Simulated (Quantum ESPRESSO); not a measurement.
# Neighbours in SrCrO₃, shell by shell

SrCrO₃ in the cubic space group Pm3̄m, with a = 3.745 Å. Cell and atoms were relaxed with LDA in Quantum ESPRESSO.

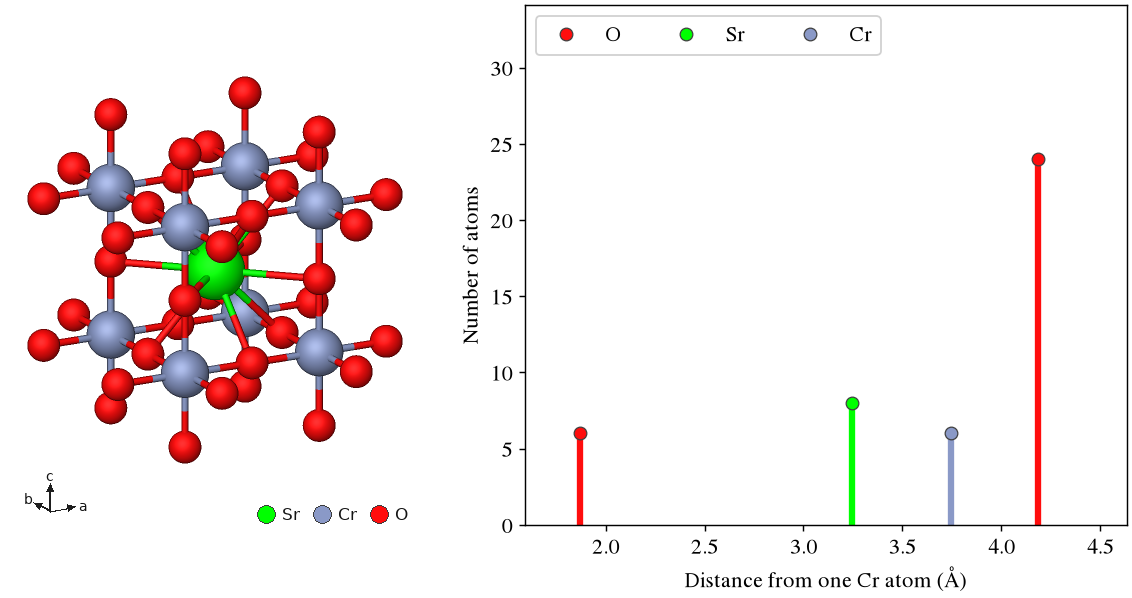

Counting outward from one Cr, the atoms come in shells: 6 O at 1.87 Å, 8 Sr at 3.24 Å, 6 Cr at 3.75 Å and 24 O at 4.19 Å. A pair distribution function has its peaks at these distances, each broadened by the atoms' motion. The nearest other Cr atoms lie 3.75 Å away, 2.00 times as far as the first shell.

| distance (Å) | element | atoms |
| --- | --- | --- |
| 1.873 | O | 6 |
| 3.244 | Sr | 8 |
| 3.745 | Cr | 6 |
| 4.187 | O | 24 |

Measured cost: 2.9 min on 4 MPI ranks of Arm Neoverse V1, shared host (Quantum ESPRESSO's pw.x, cell relaxation, LDA, spin-polarised, SrCrO3, 5 atoms, k-mesh 6×6×6, cutoff 1278.9 eV).

[This study's Quantum ESPRESSO runs used version 7.5.]
